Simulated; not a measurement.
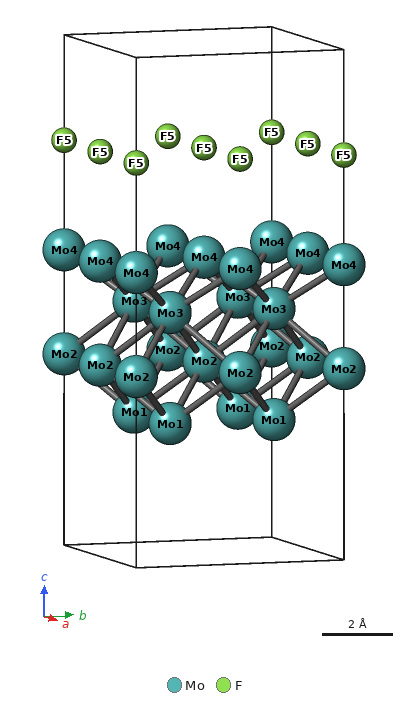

Fig. 1: The structure as given in the input (ball-and-stick view of the 2 × 2 repeat of the cell, with the vacuum cut short, seen slightly off an axis; atoms are numbered from 1 in the order of the input).

**Run report: Mo$_{4}$F, single-point calculation (part 1 of 2)**

The run: single-point calculation of Mo$_{4}$F (slab, 5 atoms in the cell). Method and program: DFT PBE, scalar-relativistic, plane waves, PAW, PAW set soft_1, spin-polarised.

The structure derives from an entry of the Crystallography Open Database. Figures and captions count atoms from 1; the log counts them from 0 in places.

Input file
```yaml
crystal:
  lattice:
    - [3.1604678736, 0.0, 0.0]
    - [0.0, 3.1604678736, 0.0]
    - [0.0, 0.0, 21.5883895098]
  atoms:
    - { symbol: Mo, position: [0.5, 0.5, 0.18528478] }
    - { symbol: Mo, position: [0.0, 0.0, 0.2584831042] }
    - { symbol: Mo, position: [0.5, 0.5, 0.3340309611] }
    - { symbol: Mo, position: [0.0, 0.0, 0.3978244651] }
    - { symbol: F, position: [0.0, 0.0, 0.5446626533], spin: 1.0 }
basis:
  ecutwfc: 420
kpoints:
  mp_grid: { grid: [8, 8, 1] }
hamiltonian:
  xc: pbe
  pseudopotentials: { kind: paw, paw: { folder: soft_1 } }
scf:
  occupations: { method: gaussian, width: 0.1 }
output:
  forces: true
  eigenvalues: true
  populations: true
magnetization:
  spin_polarized: true
efield:
  axis: 3
  dipole_correction: true
  ramp_width: 0.04
```

Launch command:
```bash
dft run input.yaml --threads 1 --pin off --max-ram 3072MiB --backend cpu --events-out ev --progress --plain --runs-dir out
```

The program's output
```
Engine: dft, x86_64-unknown-linux-gnu
Pseudopotentials: kind: paw
Pseudopotential: Mo, paw, valence charge 14, recommended cutoff 420 eV (normal), [file]
Pseudopotential: F, paw, valence charge 7, recommended cutoff 420 eV (normal), [file]
Functional definition: PBE
  parameter kappa = 0.804
  parameter beta = 0.06672455060314922
  exchange = pbe_x(kappa = kappa, mu = beta*pi^2/3)
  correlation = pbe_c(beta = beta)
Crystal: 5 atoms, lattice volume = 215.637 Å³
Basis set: ecut = 420 eV, 4241 PW (Γ), exchange–correlation on 48×48×300 points (8 copies of the dense FFT grid, shifted against one another)
Bands: 39, of which v1, the nominal top of the filled ones, is band 32 counted from 1 (31 counted from 0)
Symmetry: 8 space group operations
k-points: 15 of 64
Non-local potential: Mo, projectors of the file, l = 0: 3, l = 1: 2, l = 2: 2, l = 3: 1
Non-local potential: F, projectors of the file, l = 0: 2, l = 1: 2, l = 2: 1
PAW form: soft (Blöchl's): semilocal exchange-correlation on the pseudo side does not see the compensation charge
PAW one-centre angular grid: Mo, 590 points (default); XC on 64 Gauss nodes
PAW one-centre angular grid: F, 110 points (default); XC on 64 Gauss nodes
Starting moments: Σ|m| = 1 μB on 1 of 5 sites
Initial wavefunctions: pseudopotential atomic-orbital guess
Functional: x = pbe(κ = 0.804, μ = 0.2195149727645171), c = pbe(β = 0.06672455060314922)
SCF iter   1: F=—  HF=-20629.810172 eV  |F-HF|=—  |Δ(HF+E_count)|=         —  Δρ=5.66e-2 (↑3.33e-2 ↓5.66e-2)  dr2=4.91e1  dr2_m=1.10e0  M=0.005 μB ∫|m|=0.126 μB  β_m=0.30  ethr=3.10e-3  p=0.000 e·Å  D=1.23e-8 V/Å  ΔV_dip=-0.00 eV  dr2_dipole=2.02e1  V_vac-E_F(+/−)=6.23/6.23 eV  ⟨swp⟩=8.1  Hψ=5299  notcnv=0
Mixer restart at iter 1: flushing history
efield: sawtooth ramp at fractional position 0.8450 (placed from the atoms, in the widest stretch of the axis that holds none; the zero of the levels goes with the place), width 0.0400; the density the first Hamiltonian is built on has a dipole p = 0.000 e·Å; the dipole correction subtracts the counter field D = 1.23e-8 V/Å, which shifts the + side's vacuum level by -0.00 eV against the − side's; the planar-averaged density in the ramp window peaks in size at 6.5e-7 e/Å³
preconditioner: auto → LDOS  [metal: Δε(μ)=0.003 eV  Ē_g=4.075 eV  σ=0.100 eV  W_gap=0.02  n_scr=42 (ndim 8)  ℏωp=13.6 eV  f_vac=0.533  D(μ)=3.71/eV (n_scr^D=12)]
spin=Collinear: LDOS preconditioning applied to the charge; magnetization (m = ρ↑ − ρ↓) channel mixes plain (no charge-response kernel on spin).
SCF iter   2: F=—  HF=-20626.800263 eV  |F-HF|=—  |Δ(HF+E_count)|=    3.01e0  Δρ=2.04e-2 (↑1.85e-2 ↓2.04e-2)  dr2=7.25e0  dr2_m=5.84e-2  M=0.600 μB ∫|m|=0.664 μB  β_m=0.36  ethr=3.10e-3  p=-0.259 e·Å  D=-2.17e-1 V/Å  ΔV_dip=4.69 eV  dr2_dipole=9.20e-1  V_vac-E_F(+/−)=9.80/5.11 eV  ⟨swp⟩=4.0  Hψ=3125  notcnv=0  defer=52
density mixer auto → msr1: a metal under ldos (density of states about μ 2.37 of a free-electron gas's, 42 screened modes)
SCF iter   3: F=—  HF=-20625.788413 eV  |F-HF|=—  |Δ(HF+E_count)|=    1.01e0  Δρ=1.61e-2 (↑8.67e-3 ↓1.61e-2)  dr2=1.88e0  dr2_m=7.94e-2  M=0.807 μB ∫|m|=0.874 μB  β_m=0.58  ethr=3.10e-3  p=-0.374 e·Å  D=-3.14e-1 V/Å  ΔV_dip=6.77 eV  dr2_dipole=2.67e-1  V_vac-E_F(+/−)=11.13/4.36 eV  ⟨swp⟩=2.4  Hψ=2043  notcnv=0  defer=50
SCF iter   4: F=—  HF=-20625.778023 eV  |F-HF|=—  |Δ(HF+E_count)|=   1.04e-2  Δρ=3.86e-3 (↑3.19e-3 ↓3.86e-3)  dr2=1.85e-1  dr2_m=3.80e-3  M=0.691 μB ∫|m|=0.748 μB  β_m=0.69  ethr=2.98e-3  p=-0.345 e·Å  D=-2.90e-1 V/Å  ΔV_dip=6.26 eV  dr2_dipole=2.81e-3  V_vac-E_F(+/−)=10.40/4.15 eV  ⟨swp⟩=2.2  Hψ=1612  notcnv=0  defer=50
SCF iter   5: F=—  HF=-20625.781471 eV  |F-HF|=—  |Δ(HF+E_count)|=   3.45e-3  Δρ=1.96e-3 (↑1.96e-3 ↓1.31e-3)  dr2=2.98e-2  dr2_m=1.03e-3  M=0.688 μB ∫|m|=0.745 μB  β_m=0.63  ethr=2.94e-4  p=-0.359 e·Å  D=-3.01e-1 V/Å  ΔV_dip=6.51 eV  dr2_dipole=5.36e-4  V_vac-E_F(+/−)=10.39/3.88 eV  ⟨swp⟩=2.3  Hψ=2048  notcnv=0  defer=48
SCF iter   6: F=—  HF=-20625.780392 eV  |F-HF|=—  |Δ(HF+E_count)|=   1.08e-3  Δρ=8.15e-4 (↑8.15e-4 ↓4.90e-4)  dr2=2.62e-3  dr2_m=4.54e-4  M=0.692 μB ∫|m|=0.746 μB  β_m=0.78  ethr=4.72e-5  p=-0.361 e·Å  D=-3.03e-1 V/Å  ΔV_dip=6.53 eV  dr2_dipole=7.00e-4  V_vac-E_F(+/−)=10.41/3.87 eV  ⟨swp⟩=2.3  Hψ=1652  notcnv=0  defer=47
SCF iter   7: F=—  HF=-20625.781200 eV  |F-HF|=—  |Δ(HF+E_count)|=   8.08e-4  Δρ=4.49e-4 (↑2.79e-4 ↓4.49e-4)  dr2=1.96e-3  dr2_m=1.35e-4  M=0.690 μB ∫|m|=0.745 μB  β_m=0.77  ethr=4.16e-6  p=-0.360 e·Å  D=-3.02e-1 V/Å  ΔV_dip=6.53 eV  dr2_dipole=1.03e-3  V_vac-E_F(+/−)=10.40/3.87 eV  ⟨swp⟩=3.1  Hψ=1961  notcnv=0  defer=47
SCF iter   8: F=—  HF=-20625.781202 eV  |F-HF|=—  |Δ(HF+E_count)|=   1.58e-6  Δρ=2.38e-4 (↑1.50e-4 ↓2.38e-4)  dr2=3.15e-4  dr2_m=3.04e-5  M=0.697 μB ∫|m|=0.754 μB  β_m=0.72  ethr=3.11e-6  p=-0.362 e·Å  D=-3.04e-1 V/Å  ΔV_dip=6.55 eV  dr2_dipole=1.20e-4  V_vac-E_F(+/−)=10.41/3.86 eV  ⟨swp⟩=1.5  Hψ=1269  notcnv=0  defer=47
SCF iter   9: F=—  HF=-20625.781266 eV  |F-HF|=—  |Δ(HF+E_count)|=   6.39e-5  Δρ=9.24e-5 (↑7.84e-5 ↓9.24e-5)  dr2=2.59e-5  dr2_m=1.36e-5  M=0.702 μB ∫|m|=0.762 μB  β_m=0.86  ethr=4.99e-7  p=-0.363 e·Å  D=-3.04e-1 V/Å  ΔV_dip=6.57 eV  dr2_dipole=9.99e-6  V_vac-E_F(+/−)=10.42/3.85 eV  ⟨swp⟩=2.2  Hψ=1665  notcnv=0  defer=47
SCF iter  10: F=—  HF=-20625.781292 eV  |F-HF|=—  |Δ(HF+E_count)|=   2.63e-5  Δρ=7.63e-5 (↑6.63e-5 ↓7.63e-5)  dr2=2.61e-5  dr2_m=8.03e-6  M=0.706 μB ∫|m|=0.772 μB  β_m=0.90  ethr=4.11e-8  p=-0.363 e·Å  D=-3.04e-1 V/Å  ΔV_dip=6.57 eV  dr2_dipole=1.56e-6  V_vac-E_F(+/−)=10.42/3.85 eV  ⟨swp⟩=3.4  Hψ=2386  notcnv=0  defer=47
SCF iter  11: F=—  HF=-20625.781315 eV  |F-HF|=—  |Δ(HF+E_count)|=   2.27e-5  Δρ=6.34e-5 (↑5.27e-5 ↓6.34e-5)  dr2=3.21e-5  dr2_m=2.68e-6  M=0.711 μB ∫|m|=0.783 μB  β_m=0.77  ethr=4.11e-8  p=-0.363 e·Å  D=-3.04e-1 V/Å  ΔV_dip=6.57 eV  dr2_dipole=5.26e-6  V_vac-E_F(+/−)=10.42/3.85 eV  ⟨swp⟩=2.9  Hψ=2315  notcnv=0  defer=47
SCF iter  12: F=—  HF=-20625.781322 eV  |F-HF|=—  |Δ(HF+E_count)|=   7.66e-6  Δρ=2.15e-5 (↑2.07e-5 ↓2.15e-5)  dr2=1.94e-6  dr2_m=6.18e-7  M=0.714 μB ∫|m|=0.794 μB  β_m=0.78  ethr=4.11e-8  p=-0.363 e·Å  D=-3.04e-1 V/Å  ΔV_dip=6.57 eV  dr2_dipole=1.08e-8  V_vac-E_F(+/−)=10.42/3.85 eV  ⟨swp⟩=2.2  Hψ=1751  notcnv=0  defer=47
SCF iter  13: F=—  HF=-20625.781324 eV  |F-HF|=—  |Δ(HF+E_count)|=   1.62e-6  Δρ=1.68e-5 (↑1.62e-5 ↓1.68e-5)  dr2=4.49e-7  dr2_m=4.82e-7  M=0.714 μB ∫|m|=0.798 μB  β_m=0.89  ethr=3.08e-9  p=-0.363 e·Å  D=-3.04e-1 V/Å  ΔV_dip=6.57 eV  dr2_dipole=7.95e-8  V_vac-E_F(+/−)=10.42/3.85 eV  ⟨swp⟩=2.9  Hψ=2309  notcnv=0  defer=47
SCF iter  14: F=—  HF=-20625.781325 eV  |F-HF|=—  |Δ(HF+E_count)|=   7.60e-7  Δρ=1.48e-5 (↑1.48e-5 ↓1.34e-5)  dr2=3.16e-7  dr2_m=3.73e-7  M=0.713 μB ∫|m|=0.799 μB  β_m=0.95  ethr=7.13e-10  p=-0.363 e·Å  D=-3.04e-1 V/Å  ΔV_dip=6.57 eV  dr2_dipole=1.15e-7  V_vac-E_F(+/−)=10.42/3.85 eV  ⟨swp⟩=2.7  Hψ=2171  notcnv=0  defer=47
SCF iter  15: F=—  HF=-20625.781326 eV  |F-HF|=—  |Δ(HF+E_count)|=   7.94e-7  Δρ=1.32e-5 (↑1.32e-5 ↓1.19e-5)  dr2=2.65e-7  dr2_m=2.65e-7  M=0.712 μB ∫|m|=0.800 μB  β_m=0.97  ethr=5.02e-10  p=-0.363 e·Å  D=-3.04e-1 V/Å  ΔV_dip=6.57 eV  dr2_dipole=1.28e-8  V_vac-E_F(+/−)=10.42/3.85 eV  ⟨swp⟩=2.8  Hψ=2249  notcnv=0  defer=47
SCF iter  16: F=—  HF=-20625.781327 eV  |F-HF|=—  |Δ(HF+E_count)|=   9.65e-7  Δρ=1.03e-5 (↑7.95e-6 ↓1.03e-5)  dr2=1.83e-7  dr2_m=1.33e-7  M=0.710 μB ∫|m|=0.803 μB  β_m=0.99  ethr=4.20e-10  p=-0.363 e·Å  D=-3.04e-1 V/Å  ΔV_dip=6.57 eV  dr2_dipole=6.53e-10  V_vac-E_F(+/−)=10.42/3.85 eV  ⟨swp⟩=3.0  Hψ=2418  notcnv=0  defer=47
SCF iter  17: F=—  HF=-20625.781327 eV  |F-HF|=—  |Δ(HF+E_count)|=   6.83e-7  Δρ=7.29e-6 (↑7.29e-6 ↓5.21e-6)  dr2=2.23e-7  dr2_m=3.57e-8  M=0.708 μB ∫|m|=0.806 μB  β_m=0.88  ethr=2.91e-10  p=-0.363 e·Å  D=-3.04e-1 V/Å  ΔV_dip=6.57 eV  dr2_dipole=2.74e-9  V_vac-E_F(+/−)=10.42/3.85 eV  ⟨swp⟩=3.3  Hψ=2512  notcnv=0  defer=47
SCF iter  18: F=—  HF=-20625.781328 eV  |F-HF|=—  |Δ(HF+E_count)|=   2.92e-7  Δρ=1.88e-6 (↑1.64e-6 ↓1.88e-6)  dr2=1.47e-8  dr2_m=4.18e-9  M=0.707 μB ∫|m|=0.809 μB  β_m=0.94  ethr=2.91e-10  p=-0.363 e·Å  D=-3.04e-1 V/Å  ΔV_dip=6.57 eV  dr2_dipole=4.21e-10  V_vac-E_F(+/−)=10.42/3.85 eV  ⟨swp⟩=3.0  Hψ=2387  notcnv=0  defer=47
SCF iter  19: F=—  HF=-20625.781328 eV  |F-HF|=—  |Δ(HF+E_count)|=   1.49e-8  Δρ=4.37e-6 (↑9.09e-7 ↓4.37e-6)  dr2=1.48e-7  dr2_m=9.13e-9  M=0.706 μB ∫|m|=0.810 μB  β_m=0.91  ethr=2.34e-11  p=-0.363 e·Å  D=-3.04e-1 V/Å  ΔV_dip=6.57 eV  dr2_dipole=7.20e-8  V_vac-E_F(+/−)=10.42/3.85 eV  ⟨swp⟩=3.7  Hψ=2776  notcnv=0  defer=47
SCF iter  20: F=-20625.781328 eV  HF=-20625.781328 eV  |F-HF|=2.02e-8  |Δ(HF+E_count)|=   1.04e-8  Δρ=1.38e-6 (↑3.21e-7 ↓1.38e-6)  dr2=1.65e-8  dr2_m=7.52e-10  M=0.706 μB ∫|m|=0.810 μB  ethr=2.34e-11  p=-0.363 e·Å  D=-3.04e-1 V/Å  ΔV_dip=6.57 eV  dr2_dipole=5.80e-9  V_vac-E_F(+/−)=10.42/3.85 eV  ⟨swp⟩=10.8  Hψ=5341  notcnv=0
SCF 1 converged in 20 iterations: F = -20625.781328 eV  dr2 = 1.65e-8
  greatest PAW one-centre occupation: 0.999 electrons in one spin orbital (limit 2), on the Mo atom at site 2 (counted from 0), in its partial waves of l = 0
```

Cost: the PBE single point behind this (5 atoms in its input) took 15 s on one thread of AMD EPYC 9R45 (Zen 5), with a peak memory of 0.54 GiB. The host was shared, and the program was a development build.
